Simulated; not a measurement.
## Run report: W4N, geometry relaxation (part 1 of 2)

- system: W4N (slab, 5 atoms in the cell)
- method: DFT PBE, scalar-relativistic, plane waves, PAW, PAW set soft_1, no spin polarisation

The structure derives from an entry of the Crystallography Open Database. The input holds or restrains some coordinates. Forces given for the steps count only the free coordinates. Figures and captions count atoms from 1; the log counts them from 0 in places.

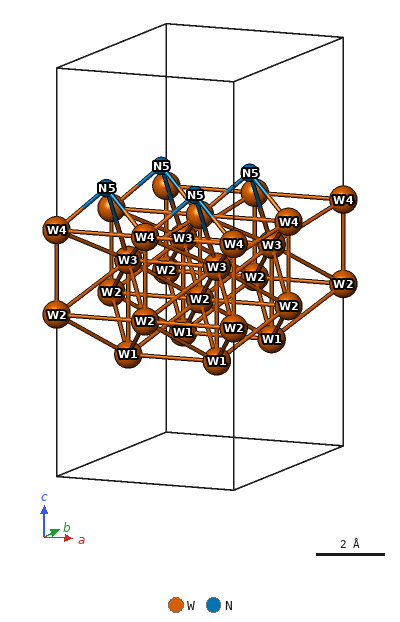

Fig. 1: The structure as given in the input (ball-and-stick view of the 2 × 2 repeat of the cell, with the vacuum cut short, seen slightly off an axis; atoms are numbered from 1 in the order of the input). An atom can appear more than once, as a periodic image.

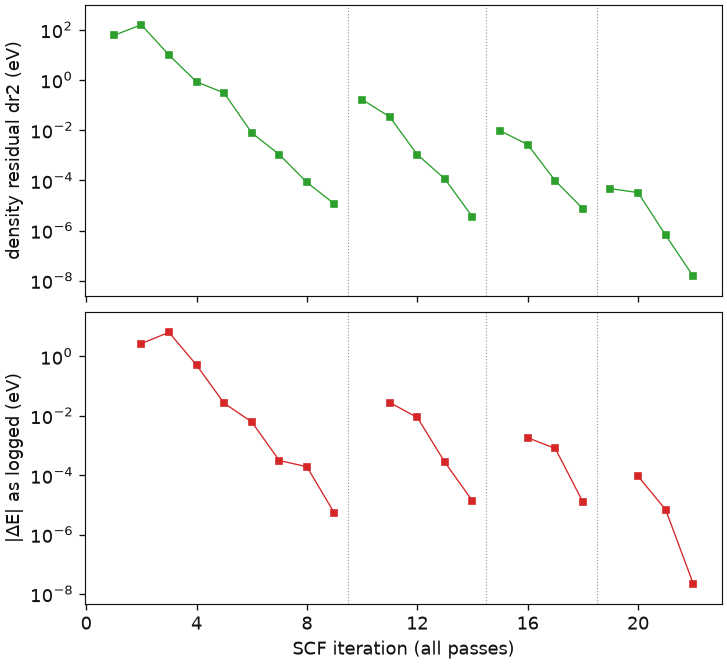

Fig. 2: Convergence of the self-consistent field: density residual dr2 and size of the energy change against the SCF iteration. The dotted lines part the SCF passes of the relaxation: geometry steps, rejected trials and re-solves on a re-selected basis. The passes take 9, 5, 4 and 4 iterations.

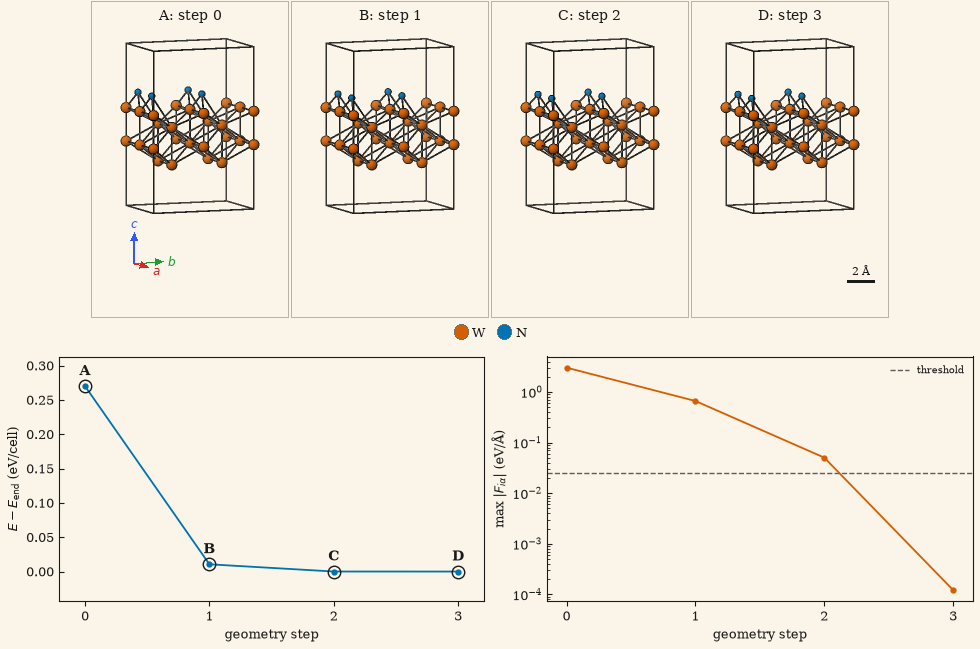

Fig. 3: Frames of the restrained relaxation (ball-and-stick view of the 2 × 2 repeat of the cell, with the vacuum cut short, seen slightly off an axis) above the curves, on which the letters mark them (the first geometry is step 0 here and step 1 in the log).

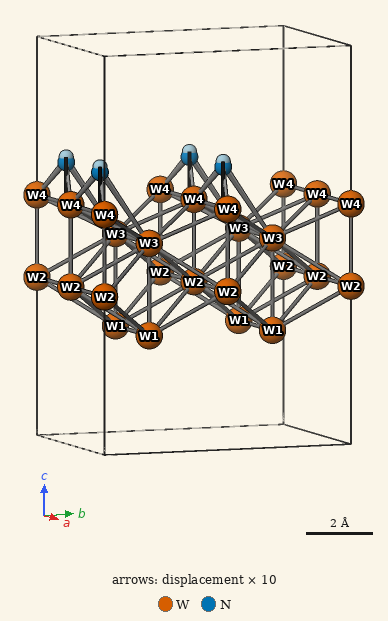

Fig. 4: Start (faint) and end (solid) with the displacements as black arrows, magnified 10 times (ball-and-stick view of the 2 × 2 repeat of the cell, with the vacuum cut short, seen slightly off an axis). After 3 geometry steps the energy has fallen by 0.270 eV per cell of the calculation. Largest force component: 3 eV/Å at the start, 0.00012 eV/Å at the end. The atom that moves furthest is N5 (0.17 Å). W stays in place. The cell stays as it was. Among the contacts that change: W3–N5 2.909 → 2.772 Å, W4–N5 1.972 → 1.867 Å. Among the angles that change: W4–N5–W4 92.7° → 99.8°, W3–N5–W4 64.2° → 68.4°. (Atoms are counted from 1 in the order of the input.)

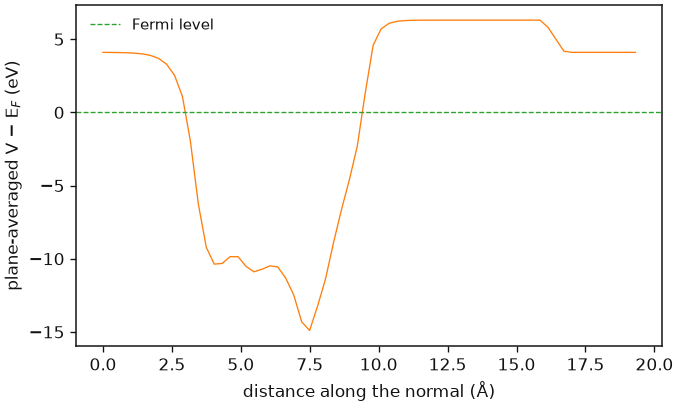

Fig. 5: Plane average of the electrostatic potential energy of an electron across the cell, from the Fermi level. The vacuum level lies 6.30 eV above the Fermi level on the upper side and 4.10 eV on the lower.

The input that produced these results follows, with the program's output.

Input file:
```yaml
crystal:
  lattice:
    - [2.8547213224, 0.0, 0.0]
    - [0.0, 4.0371856109, 0.0]
    - [0.0, 0.0, 19.4570327374]
  atoms:
    - { symbol: W, position: [0.5, 0.5, 0.2055811929] }
    - { symbol: W, position: [0.0, 0.0, 0.2789408197] }
    - { symbol: W, position: [0.5, 0.5, 0.3513926691] }
    - { symbol: W, position: [0.0, 0.0, 0.4089540705] }
    - { symbol: "N", position: [0.5, 0.1, 0.4757679582] }
basis:
  ecutwfc: 420
kpoints:
  mp_grid: { grid: [9, 7, 1] }
hamiltonian:
  xc: pbe
  pseudopotentials: { kind: paw, paw: { folder: soft_1 } }
scf:
  occupations: { method: gaussian, width: 0.1 }
output:
  forces: true
  eigenvalues: true
relax:
  adjacent_minimum: "off"
  f_tol: 0.025
  max_steps: 16
  constraints: [{ sites: [0, 1, 2, 3] }, { sites: [4], fix: xy }]
efield:
  axis: 3
  dipole_correction: true
  ramp_width: 0.04
```

Command:
```bash
dft run input.yaml --threads 2 --pin off --max-ram 6144MiB --backend cpu --events-out ev --progress --plain --runs-dir out
```

Output:
```
Engine: dft, x86_64-unknown-linux-gnu
Pseudopotentials: kind: paw
Pseudopotential: W, paw, valence charge 14, recommended cutoff 420 eV (normal), [file]
Pseudopotential: N, paw, valence charge 5, recommended cutoff 420 eV (normal), [file]
Functional definition: PBE
  parameter kappa = 0.804
  parameter beta = 0.06672455060314922
  exchange = pbe_x(kappa = kappa, mu = beta*pi^2/3)
  correlation = pbe_c(beta = beta)
Crystal: 5 atoms, lattice volume = 224.243 Å³
Basis set: ecut = 420 eV, 4409 PW (Γ), exchange–correlation on 40×54×270 points (8 copies of the dense FFT grid, shifted against one another)
Bands: 37, of which v1, the nominal top of the filled ones, is band 31 counted from 1 (30 counted from 0)
Symmetry: 2 space group operations
Space group: Pm (ITA 6), of the structure as read, at distance tolerance 6.1e-5 Å
k-points: 20 of 63 (time reversal used)
Non-local potential: W, projectors of the file, l = 0: 3, l = 1: 2, l = 2: 2, l = 3: 1
Non-local potential: N, projectors of the file, l = 0: 2, l = 1: 2, l = 2: 1
PAW form: soft (Blöchl's): semilocal exchange-correlation on the pseudo side does not see the compensation charge
PAW one-centre angular grid: W, 590 points (default); XC on 64 Gauss nodes
PAW one-centre angular grid: N, 110 points (default); XC on 64 Gauss nodes
Initial density: superposition of atomic densities (neutral atoms: chi_scale 0, normalization atom)
Initial wavefunctions: pseudopotential atomic-orbital guess
Functional: x = pbe(κ = 0.804, μ = 0.2195149727645171), c = pbe(β = 0.06672455060314922)
SCF iter   1: F=—  HF=-41926.115761 eV  |F-HF|=—  |Δ(HF+E_count)|=         —  Δρ=6.82e-2  dr2=6.03e1  ethr=3.10e-3  p=-0.000 e·Å  D=-1.46e-6 V/Å  ΔV_dip=0.00 eV  dr2_dipole=2.12e1  V_vac-E_F(+/−)=7.55/7.55 eV  ⟨swp⟩=8.9  Hψ=3807  notcnv=0
efield: sawtooth ramp at fractional position 0.8207 (placed from the atoms, in the widest stretch of the axis that holds none; the zero of the levels goes with the place), width 0.0400; the density the first Hamiltonian is built on has a dipole p = -0.000 e·Å; the dipole correction subtracts the counter field D = -1.46e-6 V/Å, which shifts the + side's vacuum level by +0.00 eV against the − side's; the planar-averaged density in the ramp window peaks in size at 1.3e-6 e/Å³
preconditioner: auto → LDOS  [metal: Δε(μ)=0.009 eV  Ē_g=5.822 eV  σ=0.100 eV  W_gap=0.05  n_scr=30 (ndim 8)  ℏωp=13.4 eV  f_vac=0.572  D(μ)=4.84/eV (n_scr^D=26)  β→1.0]
SCF iter   2: F=—  HF=-41928.839564 eV  |F-HF|=—  |Δ(HF+E_count)|=    2.72e0  Δρ=8.15e-2  dr2=1.61e2  ethr=3.10e-3  p=-0.494 e·Å  D=-3.99e-1 V/Å  ΔV_dip=7.76 eV  dr2_dipole=7.95e1  V_vac-E_F(+/−)=7.43/-0.33 eV  ⟨swp⟩=8.4  Hψ=2822  notcnv=0  defer=39  recentre
SCF iter   3: F=—  HF=-41922.322132 eV  |F-HF|=—  |Δ(HF+E_count)|=    6.52e0  Δρ=2.50e-2  dr2=1.01e1  ethr=3.10e-3  p=-0.125 e·Å  D=-1.01e-1 V/Å  ΔV_dip=1.96 eV  dr2_dipole=3.80e0  V_vac-E_F(+/−)=7.18/5.23 eV  ⟨swp⟩=5.5  Hψ=2205  notcnv=0  defer=27
SCF iter   4: F=—  HF=-41921.806430 eV  |F-HF|=—  |Δ(HF+E_count)|=   5.16e-1  Δρ=8.91e-3  dr2=8.51e-1  ethr=3.10e-3  p=-0.124 e·Å  D=-1.00e-1 V/Å  ΔV_dip=1.95 eV  dr2_dipole=1.91e-1  V_vac-E_F(+/−)=6.99/5.04 eV  ⟨swp⟩=3.2  Hψ=1263  notcnv=0  defer=27
SCF iter   5: F=—  HF=-41921.779756 eV  |F-HF|=—  |Δ(HF+E_count)|=   2.67e-2  Δρ=4.29e-3  dr2=3.08e-1  ethr=1.39e-3  p=-0.185 e·Å  D=-1.49e-1 V/Å  ΔV_dip=2.90 eV  dr2_dipole=1.01e-1  V_vac-E_F(+/−)=6.87/3.96 eV  ⟨swp⟩=2.0  Hψ=852  notcnv=0  defer=27
SCF iter   6: F=—  HF=-41921.773501 eV  |F-HF|=—  |Δ(HF+E_count)|=   6.26e-3  Δρ=8.80e-4  dr2=7.91e-3  ethr=5.05e-4  p=-0.200 e·Å  D=-1.61e-1 V/Å  ΔV_dip=3.14 eV  dr2_dipole=5.22e-3  V_vac-E_F(+/−)=6.79/3.65 eV  ⟨swp⟩=1.6  Hψ=769  notcnv=0  defer=27
SCF iter   7: F=—  HF=-41921.773814 eV  |F-HF|=—  |Δ(HF+E_count)|=   3.13e-4  Δρ=4.47e-4  dr2=1.07e-3  ethr=1.30e-5  p=-0.184 e·Å  D=-1.48e-1 V/Å  ΔV_dip=2.89 eV  dr2_dipole=2.63e-4  V_vac-E_F(+/−)=6.78/3.89 eV  ⟨swp⟩=2.5  Hψ=1028  notcnv=0  defer=27
SCF iter   8: F=—  HF=-41921.774007 eV  |F-HF|=—  |Δ(HF+E_count)|=   1.93e-4  Δρ=1.87e-4  dr2=8.35e-5  ethr=1.76e-6  p=-0.171 e·Å  D=-1.38e-1 V/Å  ΔV_dip=2.68 eV  dr2_dipole=2.30e-7  V_vac-E_F(+/−)=6.77/4.09 eV  ⟨swp⟩=2.8  Hψ=1102  notcnv=0  defer=27
SCF iter   9: F=-41921.774010 eV  HF=-41921.774012 eV  |F-HF|=1.87e-6  |Δ(HF+E_count)|=   5.22e-6  Δρ=5.51e-5  dr2=1.14e-5  ethr=2.56e-8  p=-0.170 e·Å  D=-1.38e-1 V/Å  ΔV_dip=2.68 eV  dr2_dipole=1.83e-6  V_vac-E_F(+/−)=6.77/4.10 eV  ⟨swp⟩=16.9  Hψ=4499  notcnv=0
SCF 1 converged in 9 iterations: F = -41921.774010 eV  dr2 = 1.14e-5
  greatest PAW one-centre occupation: 0.999 electrons in one spin orbital (limit 2), on the W atom at site 3 (counted from 0), in its partial waves of l = 0
relax step   1: F+E_penalty+E_count = -41921.77401045 eV  Δ(F+E_penalty+E_count) = +0.000e0 eV  max|allowed force component| = 3.032e0 eV/Å  Δτ_max = 0.0000 Å  (9 SCF iters, dr2 threshold 1.56e-5 eV, accepted)
Initial density: handed on by an earlier stage of this run
Initial wavefunctions: those handed on with the density
iter 1 solved again at ethr=2.57e-4 eV; its pass at ethr=3.10e-3 eV (dr2=1.57e-1 eV) is discarded
```

The PBE relaxation behind this (5 atoms in its input) took 23 s on 2 threads of Intel Xeon Platinum 8488C (Sapphire Rapids), with a peak memory of 0.55 GiB. The host was shared with other jobs. The program was a development build.
